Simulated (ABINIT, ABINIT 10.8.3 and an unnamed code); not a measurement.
## Do two plane-wave codes agree on ZnSe (Stilleite)?

Aim: repeat a many-body step on ZnSe (Stilleite) in a second program.

Main program and level: ABINIT 10.8.3 and the unnamed code; PBE and many-body steps on it, plane waves.

## Step 1: The structure

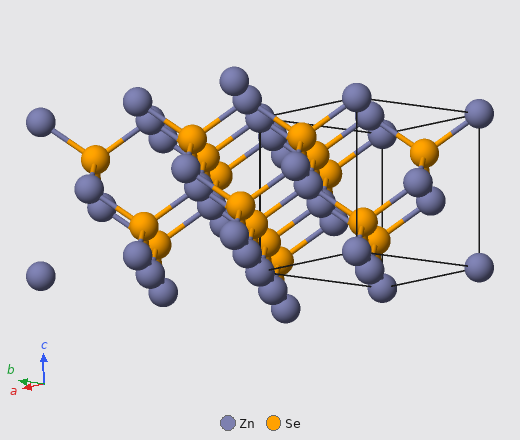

The starting structure, seen from a free direction (zinc blue, selenium orange). 2×2×1 cells are drawn. This picture shows the conventional cell, with its axes. Bonds to atoms that aren't drawn are left out. Some periodic images of atoms are drawn too.

The cell and positions come from the Crystallography Open Database and are kept as given unless a step says otherwise.

## Step 2: Empty states on the mesh, 4×4×4 mesh, 322 bands

This step: ABINIT 10.8.3; DFT, PBE, plane waves, norm-conserving pseudopotentials.

The sums over transitions need many empty states on a uniform mesh; this step solves for them.

The input, run.abi:

```
acell 3*1.0 Angstrom
rprim 
  -0.000000000000 2.833800000000 2.833800000000
  2.833800000000 0.000000000000 2.833800000000
  2.833800000000 2.833800000000 -0.000000000000
ntypat 2
znucl 30 34
natom 2
typat 1 2
xred 
  0.000000000000 0.000000000000 0.000000000000
  0.250000000000 0.250000000000 0.250000000000
pp_dirpath "pseudos"
pseudos "Zn.upf, Se.upf"
ecut 48
ngkpt 4 4 4
nshiftk 1
shiftk 0 0 0
kptopt 1
chksymbreak 0
irdden 1
istwfk *1
nband 322
prtvol 0
optdriver 6
gwr_task "HDIAGO"
paral_kgb 0
occopt 1
indata_prefix "in"
outdata_prefix "out"
tmpdata_prefix "tmp"
```

Started as:

```console
OMP_NUM_THREADS=1 mpirun -n 4 abinit run.abi > log
```

The log of the run:

```text
.Version 10.8.3 of ABINIT. v10.8.2 released Aug 2026.

 Symmetries : space group F-4 3 m (#216); Bravais cF (face-center cubic)
[... echo of the input left out ...]
== DATASET  1 ==================================================================
-   mpi_nproc: 4, omp_nthreads: 1 (-1 if OMP is not activated)

--- !DatasetInfo
iteration_state: {dtset: 1, }
dimensions: {natom: 2, nkpt: 8, mband: 322, nsppol: 1, nspinor: 1, nspden: 1, mpw: 4910, }
cutoff_energies: {ecut:  48.0, pawecutdg:  -1.0, }
[...]
Direct band gap semiconductor
 Fundamental gap:     1.289 (eV)
   VBM:     4.164 (eV) at k: [ 0.0000E+00,  0.0000E+00,  0.0000E+00]
   CBM:     5.453 (eV) at k: [ 0.0000E+00,  0.0000E+00,  0.0000E+00]
 Direct gap:         1.289 (eV) at k: [ 0.0000E+00,  0.0000E+00,  0.0000E+00]

== END DATASET(S) ==============================================================
================================================================================

 -outvars: echo values of variables after computation  --------
           etotal      0.0000000000E+00
            nband         322
             nkpt           8
          spgroup         216
 [... the other variables as echoed above ...]

 Calculation completed.
```

It took 4.9 min on 4 MPI ranks of Intel Xeon Platinum 8259CL at 2.50GHz (Skylake/Cascade Lake), shared host; peak memory 5.4 GiB.

This step gave:

```yaml
gap: 1.289 eV
k_of_the_valence_top: 0, 0, 0
k_of_the_conduction_bottom: 0, 0, 0
least_direct_gap: 1.289 eV
k_points_computed: 8
lowest_point_of_the_top_converged_band_above_the_valence_top: 188.7951 eV
```

On this mesh the gap is 1.289 eV.

The density comes from a self-consistent run that is not shown.

## Step 3: Screening, 4×4×4 mesh, 141 bands, screening to 176.9 eV

The RPA dielectric matrix is built and inverted for each q.

This step: RPA screening on PBE, plane waves, norm-conserving pseudopotentials.

run.abi: that of step 2 with these lines changed.

```diff
@@ -20,10 +20,11 @@
 chksymbreak 0
-irdden 1
 istwfk *1
-nband 322
-prtvol 0
-optdriver 6
-gwr_task "HDIAGO"
-paral_kgb 0
 occopt 1
+irdwfk 1
+optdriver 3
+nband 141
+ecuteps 6.5
+inclvkb 2
+awtr 1
+symchi 1
 indata_prefix "in"
```

The log of the run:

```text
.Version 10.8.3 of ABINIT. v10.8.2 released Aug 2026.

 Symmetries : space group F-4 3 m (#216); Bravais cF (face-center cubic)
[... echo of the input left out ...]
== DATASET  1 ==================================================================
-   mpi_nproc: 4, omp_nthreads: 1 (-1 if OMP is not activated)

--- !DatasetInfo
iteration_state: {dtset: 1, }
dimensions: {natom: 2, nkpt: 8, mband: 141, nsppol: 1, nspinor: 1, nspden: 1, mpw: 4910, }
cutoff_energies: {ecut:  48.0, pawecutdg:  -1.0, }
electrons: {nelect:   4.40000000E+01, charge:   0.00000000E+00, occopt:   1.00000000E+00, tsmear:   1.00000000E-02, }

 SCREENING: Calculation of the susceptibility and dielectric matrices

 Based on a program developped by R.W. Godby, V. Olevano, G. Onida, and L. Reining.
 Incorporated in ABINIT by V. Olevano, G.-M. Rignanese, and M. Torrent.
.Using double precision arithmetic ; gwpc =  8

[... cell and pseudopotentials left out ...]
--------------------------------------------------------------------------------

 ==== K-mesh for the wavefunctions ====
 Number of points in the irreducible wedge :     8
[... list of points left out ...]
 Together with 24 symmetry operations and time-reversal symmetry
 yields    64 points in the full Brillouin Zone.

 ==== Q-mesh for the screening function ====
 Number of points in the irreducible wedge :     8
[... list of points left out ...]
 Together with 24 symmetry operations and time-reversal symmetry
 yields    64 points in the full Brillouin Zone.

 setmesh: FFT mesh size selected  =    32x   32x   32
          total number of points  =        32768

 vcoul_init : cutoff-mode = AUXILIARY_FUNCTION
 q-points for optical limit:   1
     1)      0.000010    0.000020    0.000030

- screening: taking advantage of time-reversal symmetry
- Maximum band index for partially occupied states nbvw = 22
- Remaining bands to be divided among processors   nbcw = 119
- Number of bands treated by each node ~29

 Number of electrons calculated from density =   44.0000; Expected =   44.0000
 average of density, n =  0.143258
 r_s =    1.1856
 omega_plasma =   36.5103 [eV]

 calculating chi0 at frequencies [eV] :
  1    0.000000E+00    0.000000E+00
  2    0.000000E+00    3.651025E+01

--------------------------------------------------------------------------------
  q-point number  1        q = ( 0.000000, 0.000000, 0.000000) [r.l.u.]
--------------------------------------------------------------------------------
[... chi0 elements left out ...]
 For q-point:  0.000010 0.000020 0.000030
  dielectric constant =  13.5305
  dielectric constant without local fields =  14.4770

  Average fulfillment of the sum rule on Im[epsilon] for q-point    1 :     41.36  [%]
[... wings left out ...]
  q-point number  2        q = ( 0.250000, 0.000000, 0.000000) [r.l.u.]
--------------------------------------------------------------------------------
[... chi0 elements left out ...]
  Average fulfillment of the sum rule on Im[epsilon] for q-point    2 :     48.48  [%]

 [... 6 further q-points ...]
```

It took 3.8 min on 4 MPI ranks; peak memory 1.4 GiB; 15 min of CPU time.

This step gave:

| Item | Value |
| --- | --- |
| ε∞ with local fields, on this mesh, along the program's q direction | 13.53 |
| the same without local fields | 14.48 |
| plasma frequency | 36.51 eV |
| plane waves in the screening matrix | 259 |

Local fields lower ε∞ by 7 %. On a Γ-centred mesh this coarse the value itself is usually too large, while a short band sum pulls it down.

## Step 4: ABINIT, norm-conserving, Godby-Needs plasmon pole

The self-energy is evaluated for the states that the input lists, and the levels follow from it, in one-shot runs by the linearised quasiparticle equation.

This step: G0W0 on PBE, plane waves, norm-conserving pseudopotentials.

run.abi: that of step 3 with these lines changed.

```diff
@@ -23,8 +23,15 @@
 irdwfk 1
-optdriver 3
+optdriver 4
 nband 141
+gwcalctyp 0
+ecutsigx 48
+symsigma 1
+nkptgw 1
+kptgw 
+  0.0000000000 0.0000000000 0.0000000000
+bdgw 
+  20 26
 ecuteps 6.5
-inclvkb 2
-awtr 1
-symchi 1
+irdscr 1
+ppmodel 1
 indata_prefix "in"
```

The log of the run:

```text
.Version 10.8.3 of ABINIT. v10.8.2 released Aug 2026.

 Symmetries : space group F-4 3 m (#216); Bravais cF (face-center cubic)
[... echo of the input left out ...]
== DATASET  1 ==================================================================
-   mpi_nproc: 4, omp_nthreads: 1 (-1 if OMP is not activated)

--- !DatasetInfo
iteration_state: {dtset: 1, }
dimensions: {natom: 2, nkpt: 8, mband: 141, nsppol: 1, nspinor: 1, nspden: 1, mpw: 4910, }
cutoff_energies: {ecut:  48.0, pawecutdg:  -1.0, }
electrons: {nelect:   4.40000000E+01, charge:   0.00000000E+00, occopt:   1.00000000E+00, tsmear:   1.00000000E-02, }

 SIGMA: Calculation of the GW corrections

 Based on a program developped by R.W. Godby, V. Olevano, G. Onida, and L. Reining.
 Incorporated in ABINIT by V. Olevano, G.-M. Rignanese, and M. Torrent.
.Using double precision arithmetic ; gwpc =  8

[... cell and pseudopotentials left out ...]
--------------------------------------------------------------------------------

 ==== K-mesh for the wavefunctions ====
 Number of points in the irreducible wedge :     8
[... list of points left out ...]
 Together with 24 symmetry operations and time-reversal symmetry
 yields    64 points in the full Brillouin Zone.

 ==== Q-mesh for screening function ====
 Number of points in the irreducible wedge :     8
[... list of points left out ...]
 Together with 24 symmetry operations and time-reversal symmetry
 yields    64 points in the full Brillouin Zone.

 vcoul_init : cutoff-mode = AUXILIARY_FUNCTION
 q-points for optical limit:   1
     1)      0.000010    0.000020    0.000030
 setmesh: FFT mesh size selected  =    48x   48x   48
          total number of points  =       110592

 Number of electrons calculated from density =   44.0000; Expected =   44.0000
 average of density, n =  0.143258
 r_s =    1.1856
 omega_plasma =   36.5103 [eV]

 === KS Band Gaps ===
  >>>> For spin  1
   Minimum direct gap =   1.2885 [eV], located at k-point      :   0.0000  0.0000  0.0000
   Fundamental gap    =   1.2885 [eV], Top of valence bands at :   0.0000  0.0000  0.0000
                                       Bottom of conduction at :   0.0000  0.0000  0.0000
 SIGMA fundamental parameters:
 PLASMON POLE MODEL  1
 number of plane-waves for SigmaX                 4909
 number of plane-waves for SigmaC and W            259
 number of plane-waves for wavefunctions          4909
 number of bands                                   141
 number of independent spin polarizations            1
 number of spinorial components                      1
 number of k-points in IBZ                           8
 number of q-points in IBZ                           8
 number of symmetry operations                      24
 number of k-points in BZ                           64
 number of q-points in BZ                           64
 number of frequencies for dSigma/dE                 9
 frequency step for dSigma/dE [eV]                0.25
 number of omega for Sigma on real axis              0
 max omega for Sigma on real axis  [eV]           0.00
 zcut for avoiding poles [eV]                     0.10

 EPSILON^-1 parameters (SCR file):
 dimension of the eps^-1 matrix on file            259
 dimension of the eps^-1 matrix used               259
 number of plane-waves for wavefunctions          4909
 number of bands                                   141
 number of q-points in IBZ                           8
 number of frequencies                               2
 number of real frequencies                          1
 number of imag frequencies                          1

 matrix elements of self-energy operator (all in [eV])

 Perturbative Calculation

--- !SelfEnergy_ee
iteration_state: {dtset: 1, }
kpoint     : [   0.000,    0.000,    0.000, ]
spin       : 1
KS_gap     :    1.289
QP_gap     :    2.009
Delta_QP_KS:    0.720
data: !SigmaeeData |
     Band     E0 <VxcDFT>   SigX SigC(E0)      Z dSigC/dE  Sig(E)    E-E0       E
       20   4.164 -17.093 -19.827   1.964   0.801  -0.249 -17.710  -0.617   3.547
       21   4.164 -17.093 -19.827   1.964   0.801  -0.249 -17.710  -0.617   3.547
       22   4.164 -17.093 -19.827   1.964   0.801  -0.249 -17.710  -0.617   3.547
       23   5.453 -12.787  -8.817  -3.844   0.817  -0.223 -12.684   0.103   5.556
       24   9.979 -11.028  -6.246  -4.412   0.818  -0.223 -10.725   0.303  10.282
       25   9.979 -11.028  -6.246  -4.412   0.818  -0.223 -10.725   0.303  10.282
       26   9.979 -11.028  -6.246  -4.412   0.818  -0.223 -10.725   0.303  10.282

== END DATASET(S) ==============================================================
================================================================================

 -outvars: echo values of variables after computation  --------
           etotal      0.0000000000E+00
            nband         141
             nkpt           8
          spgroup         216
 [... the other variables as echoed above ...]

 Calculation completed.
```

It took 21 s on 4 MPI ranks; peak memory 1.1 GiB; 81 s of CPU time.

This step gave:

* G0W0 gap on the points computed: 2.009 eV
* starting gap on the mesh: 1.289 eV
* k of the valence top: 0, 0, 0
* k of the conduction bottom: 0, 0, 0
* Z at the valence top: 0.801
* Z at the conduction bottom: 0.817
* least direct G0W0 gap on the computed points: 2.009 eV

The gap on the mesh goes from 1.29 eV to 2.01 eV, a correction of +0.72 eV.

## Step 5: Screening, 4×4×4 mesh, 141 bands, screening to 176.9 eV

This step: RPA screening on PBE, plane waves, norm-conserving pseudopotentials.

run.abi: that of step 4 with these lines changed.

```diff
@@ -23,15 +23,14 @@
 irdwfk 1
-optdriver 4
+optdriver 3
 nband 141
-gwcalctyp 0
-ecutsigx 48
-symsigma 1
-nkptgw 1
-kptgw 
-  0.0000000000 0.0000000000 0.0000000000
-bdgw 
-  20 26
 ecuteps 6.5
-irdscr 1
-ppmodel 1
+inclvkb 2
+awtr 1
+symchi 1
+gwcalctyp 2
+nfreqre 16
+freqremax 40 eV
+nfreqim 8
+spmeth 1
+nomegasf 120
 indata_prefix "in"
```

The log of the run:

```text
.Version 10.8.3 of ABINIT. v10.8.2 released Aug 2026.

 Symmetries : space group F-4 3 m (#216); Bravais cF (face-center cubic)
[... echo of the input left out ...]
== DATASET  1 ==================================================================
-   mpi_nproc: 4, omp_nthreads: 1 (-1 if OMP is not activated)

--- !DatasetInfo
iteration_state: {dtset: 1, }
dimensions: {natom: 2, nkpt: 8, mband: 141, nsppol: 1, nspinor: 1, nspden: 1, mpw: 4910, }
cutoff_energies: {ecut:  48.0, pawecutdg:  -1.0, }
electrons: {nelect:   4.40000000E+01, charge:   0.00000000E+00, occopt:   1.00000000E+00, tsmear:   1.00000000E-02, }

 SCREENING: Calculation of the susceptibility and dielectric matrices

 Based on a program developped by R.W. Godby, V. Olevano, G. Onida, and L. Reining.
 Incorporated in ABINIT by V. Olevano, G.-M. Rignanese, and M. Torrent.
.Using double precision arithmetic ; gwpc =  8

[... cell and pseudopotentials left out ...]
--------------------------------------------------------------------------------

 ==== K-mesh for the wavefunctions ====
 Number of points in the irreducible wedge :     8
[... list of points left out ...]
 Together with 24 symmetry operations and time-reversal symmetry
 yields    64 points in the full Brillouin Zone.

 ==== Q-mesh for the screening function ====
 Number of points in the irreducible wedge :     8
[... list of points left out ...]
 Together with 24 symmetry operations and time-reversal symmetry
 yields    64 points in the full Brillouin Zone.

 setmesh: FFT mesh size selected  =    32x   32x   32
          total number of points  =        32768

 vcoul_init : cutoff-mode = AUXILIARY_FUNCTION
 q-points for optical limit:   1
     1)      0.000010    0.000020    0.000030

- screening: taking advantage of time-reversal symmetry
- Maximum band index for partially occupied states nbvw = 22
- Remaining bands to be divided among processors   nbcw = 119
- Number of bands treated by each node ~29

 Number of electrons calculated from density =   44.0000; Expected =   44.0000
 average of density, n =  0.143258
 r_s =    1.1856
 omega_plasma =   36.5103 [eV]

 calculating chi0 at frequencies [eV] :
  1    0.000000E+00    0.000000E+00
  2    2.666667E+00    0.000000E+00
  3    5.333333E+00    0.000000E+00
[...]
23    0.000000E+00    9.298526E+01
 24    0.000000E+00    1.309243E+02

--------------------------------------------------------------------------------
  q-point number  1        q = ( 0.000000, 0.000000, 0.000000) [r.l.u.]
--------------------------------------------------------------------------------
[... chi0 elements left out ...]
  [... further frequencies ...]

 No. of calculated frequencies >  15, stop printing
 For q-point:  0.000010 0.000020 0.000030
  dielectric constant =  13.2105
  dielectric constant without local fields =  14.4016

  Average fulfillment of the sum rule on Im[epsilon] for q-point    1 :     41.38  [%]
[... wings left out ...]
  q-point number  2        q = ( 0.250000, 0.000000, 0.000000) [r.l.u.]
--------------------------------------------------------------------------------
[... chi0 elements left out ...]
  [... further frequencies ...]

 No. of calculated frequencies >  15, stop printing
  Average fulfillment of the sum rule on Im[epsilon] for q-point    2 :     48.50  [%]

 [... 6 further q-points ...]
```

It took 6.2 min on 4 MPI ranks; peak memory 1.8 GiB.

This step gave:

```yaml
eps_infinity_with_local_fields_on_this_mesh_along_the_program_s_q_direction: 13.21
the_same_without_local_fields: 14.40
plasma_frequency: 36.51 eV
plane_waves_in_the_screening_matrix: 259
```

(Continued in part 2 of 2.)

[Paths, hosts, dates, memory and timing lines, banners, echoed tables and standing remarks are left out of the program output.]

[Logs are printed without paths, hosts, clocks, repeated set-up lines and the standing remarks that a program may print on its own settings, such as how far it seeks lower states.]

[Runs of the session that timed out or met a known fault of the program may be left out.]

[Hosts, paths, dates, database ids (printed as entryN), source tags and the programs' standing remarks are cut or masked in the printed files.]

[G0W0 gaps are taken among the corrected bands and points alone; a level outside them can change the order at an edge.]

[Where the unnamed code stands beside ABINIT at settings called matched, ABINIT's density can come from a denser mesh and the files from another edition; pairs whose starting gaps differed by over 0.03 eV were left out, so agreement reads better than it is.]
